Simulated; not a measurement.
# TiPt: single-point calculation

System: TiPt (2 atoms in the cell).
Method: DFT PBE, scalar-relativistic, plane waves, PAW, no spin polarisation.

The structure derives from an entry of the Crystallography Open Database. It belongs to a series of runs on one base structure; here: band edges of the strained film's bulk. Figures and captions count atoms from 1; the log counts them from 0 in places.

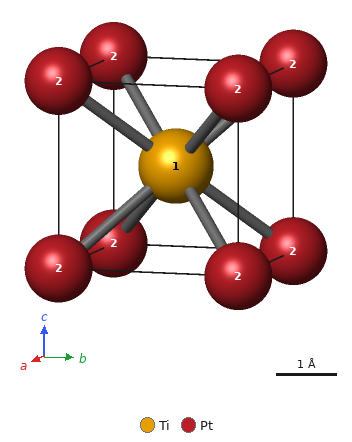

The structure (ball-and-stick view of the cell of the calculation, seen slightly off an axis; atoms are numbered from 1 in the order of the input). An atom can appear more than once, as a periodic image.

## The input
```yaml
crystal:
  lattice:
    - [3.1736664298, 0.0, 0.0]
    - [0.0, 3.1736664298, 0.0]
    - [0.0, 0.0, 3.1973590853]
  atoms:
    - { symbol: Ti, position: [0.5, 0.5, 0.5] }
    - { symbol: Pt, position: [0.0, 0.0, 0.0] }
basis:
  ecutwfc: 420
kpoints:
  mp_grid: { grid: [11, 11, 11] }
hamiltonian:
  xc: pbe
scf:
  occupations: { method: gaussian, width: 0.1 }
output:
  forces: true
  stress: true
  eigenvalues: true
```

Hardware: 2 threads of Intel Xeon (Granite Rapids), 16 GiB of memory available, shared host.

Launched with:
```bash
dft run input.yaml --threads 2 --pin off --max-ram 6144MiB --backend cpu --events-out ev --progress --plain --runs-dir out
```

## Output
```
Engine: dft, x86_64-unknown-linux-gnu
Pseudopotentials: kind: paw
Pseudopotential: Ti, paw, valence charge 12, recommended cutoff 420 eV (normal), Ti.paw
Pseudopotential: Pt, paw, valence charge 18, recommended cutoff 420 eV (normal), Pt.paw
Functional definition: PBE
  parameter kappa = 0.804
  parameter beta = 0.06672455060314922
  exchange = pbe_x(kappa = kappa, mu = beta*pi^2/3)
  correlation = pbe_c(beta = beta)
Crystal: 2 atoms, lattice volume = 32.204 Å³
Basis set: ecut = 420 eV, 619 PW (Γ), exchange–correlation on 48×48×48 points (8 copies of the dense FFT grid, shifted against one another)
Bands: 19, of which v1, the nominal top of the filled ones, is band 15 counted from 1 (14 counted from 0)
Symmetry: 16 space group operations
Space group: P4/mmm (ITA 123), of the structure as read, at distance tolerance 3.2e-5 Å
k-points: 126 of 1331
Non-local potential: Ti, projectors of the file, l = 0: 3, l = 1: 2, l = 2: 3, l = 3: 1
Non-local potential: Pt, projectors of the file, l = 0: 3, l = 1: 2, l = 2: 2, l = 3: 1
PAW form: soft (Blöchl's): semilocal exchange-correlation on the pseudo side does not see the compensation charge
PAW one-centre angular grid: Ti, 590 points (default); XC on 64 Gauss nodes
PAW one-centre angular grid: Pt, 590 points (default); XC on 64 Gauss nodes
Initial density: superposition of atomic densities (neutral atoms: chi_scale 0, normalization atom), corrected by the library's trained network
Initial wavefunctions: pseudopotential atomic-orbital guess
Functional: x = pbe(κ = 0.804, μ = 0.2195149727645171), c = pbe(β = 0.06672455060314922)
SCF iter   1: F=—  HF=-15024.251615 eV  |F-HF|=—  |Δ(HF+E_count)|=         —  Δρ=3.96e-3  dr2=3.53e-3  ethr=1.77e-3  ⟨swp⟩=4.1  Hψ=9304  notcnv=0
preconditioner: auto → none  [metal: Δε(μ)=0.004 eV  Ē_g=4.892 eV  σ=0.100 eV  W_gap=0.03  n_scr=6 (ndim 8)  ℏωp=24.5 eV  f_vac=0.000  D(μ)=3.26/eV (n_scr^D=32)  sad-step TF]
SCF iter   2: F=—  HF=-15024.252084 eV  |F-HF|=—  |Δ(HF+E_count)|=   4.69e-4  Δρ=2.09e-3  dr2=9.40e-4  ethr=1.18e-5  ⟨swp⟩=2.1  Hψ=4113  notcnv=0
SCF iter   3: F=—  HF=-15024.251976 eV  |F-HF|=—  |Δ(HF+E_count)|=   1.08e-4  Δρ=2.77e-4  dr2=2.39e-5  ethr=3.13e-6  ⟨swp⟩=2.1  Hψ=3264  notcnv=0
SCF iter   4: F=—  HF=-15024.251956 eV  |F-HF|=—  |Δ(HF+E_count)|=   2.01e-5  Δρ=5.02e-5  dr2=5.27e-7  ethr=7.98e-8  ⟨swp⟩=2.3  Hψ=3613  notcnv=0
iter 5 did not close the SCF: its close was put off for the readings that it lacked (scf_convergence_deferred on its scf_iter line)
SCF iter   5: F=-15024.251956 eV  HF=-15024.251956 eV  |F-HF|=2.82e-8  |Δ(HF+E_count)|=   1.90e-7  Δρ=1.29e-5  dr2=4.53e-8  ethr=1.76e-9  ⟨swp⟩=2.2  Hψ=3584  notcnv=0
SCF iter   6: F=-15024.251956 eV  HF=-15024.251956 eV  |F-HF|=2.70e-9  |Δ(HF+E_count)|=   8.56e-9  Δρ=3.36e-6  dr2=3.68e-9  ethr=1.51e-10  ⟨swp⟩=2.1  Hψ=8461  notcnv=0
SCF 1 converged in 6 iterations: F = -15024.251956 eV  dr2 = 3.68e-9
  greatest PAW one-centre occupation: 1.000 electrons in one spin orbital (limit 2), on the Pt atom at site 1 (counted from 0), in its partial waves of l = 0
SCF converged after 6 iterations
Free energy (F): -15024.251956 eV
Harris-Foulkes:  -15024.251956 eV  (|F-HF|=2.70e-9)
Internal energy: -15024.235527 eV  (E = F + TS)
E sigma→0 (E₀):  -15024.243742 eV
Entropy (-TS):   -0.016429 eV (-8.214 meV/atom)
Fermi energy:    18.590398 eV
--- Per-component energies (eV) ---
  E_band       = -326.773377
  E_kinetic    = 909.956358
  E_local      = -2422.260289  (includes V_loc(G=0)·N_el)
  E_nonlocal   = 205.814454
  E_hartree    = 932.599990
  E_xc         = -360.375351
  E_vxc        = -426.239999  (∫ρ·V_xc dr)
  E_paw        = -10501.063434  (= ΣΔE_a)
  E_vpaw       = -459.243542  (= ΣTr[D̂ρ^β])
  E_aug_tail   = 0.000313  (compensation charges beyond the density's cutoff)
  E_ewald      = -3788.907571
  E_smearing   = -0.016429  (= −TS)
  E_closure    = -0.000000  (closes the sum)
  Σ components = -15024.251956   (vs F -15024.251956, Δ=0.00e0)
--- Forces (eV/Å), atoms counted from 1 ---
  atom   1  Ti     0.00000000    -0.00000000    -0.00000000
  atom   2  Pt    -0.00000000     0.00000000     0.00000000
  max |Σ_I F_I| component: 4.02e-29 eV/Å
--- Stress (GPa, compression-positive) ---
       -0.669994      -0.000000       0.000000
       -0.000000      -0.669994      -0.000000
        0.000000      -0.000000       0.034783
  P = ⅓ Tr σ = -0.4351 GPa (-4.351 kbar)
--- Band table (eV; the first three rows and the last of 126) ---
  k-point 0: bands = ["-80.2288", "-39.0198", "-34.4241", "-34.4241", "-34.4222", "-15.1866", "-15.1784", "-15.1784", "9.9147", "12.9530", "12.9537", "15.5742", "15.5742", "15.6185", "19.1900", "19.2502", "20.8013", "20.8067", "20.8067"]
  k-point 1: bands = ["-80.2287", "-39.0191", "-34.4255", "-34.4238", "-34.4238", "-15.1994", "-15.1779", "-15.1779", "10.0699", "13.0134", "13.0532", "15.5430", "15.5430", "15.6551", "19.0755", "19.2835", "20.5607", "20.5607", "20.7395"]
  k-point 2: bands = ["-80.2284", "-39.0173", "-34.4344", "-34.4228", "-34.4228", "-15.2336", "-15.1767", "-15.1767", "10.5156", "13.1860", "13.3342", "15.4611", "15.4611", "15.7574", "18.7597", "19.3413", "20.0182", "20.0182", "20.5699"]
  k-point 125: bands = ["-80.2249", "-38.9798", "-34.4671", "-34.4671", "-34.4602", "-15.3093", "-15.3088", "-15.3057", "13.7925", "13.8557", "13.8722", "16.3579", "16.3745", "16.4543", "17.4078", "17.4416", "20.7309", "20.7609", "22.7307"]
```

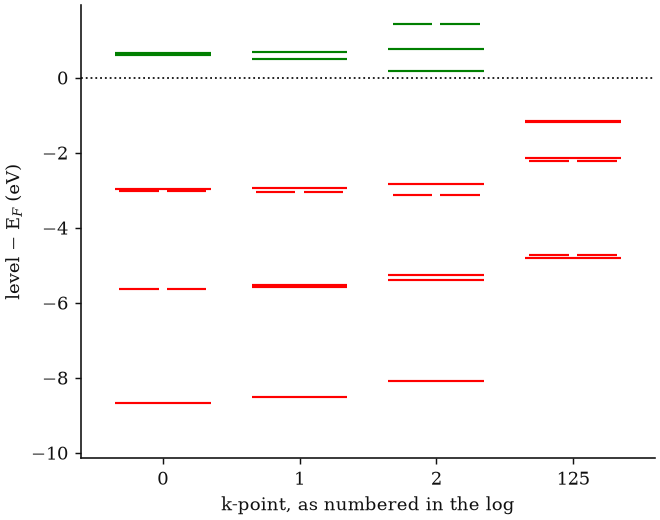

Kohn–Sham levels near the Fermi level (dotted) at the few k-points that the log prints; levels within 0.02 eV of each other stand side by side. The system is metallic on the full mesh.

## Summary

```tsv
quantity	value
outcome	converged
space group (tolerance 0.01 Å)	P4/mmm (123)
electrons treated	30
free energy	−15024.2520 eV
Fermi energy	18.590 eV
gap on the k-point mesh	none (metallic)
pressure	−0.44 GPa
largest force (length of the vector)	under 0.001 eV/Å
wall time	1 s (CPU time 1.9 s)
peak memory	0.43 GiB
```

## Remarks

Spin–orbit coupling is left out, which matters for Pt.
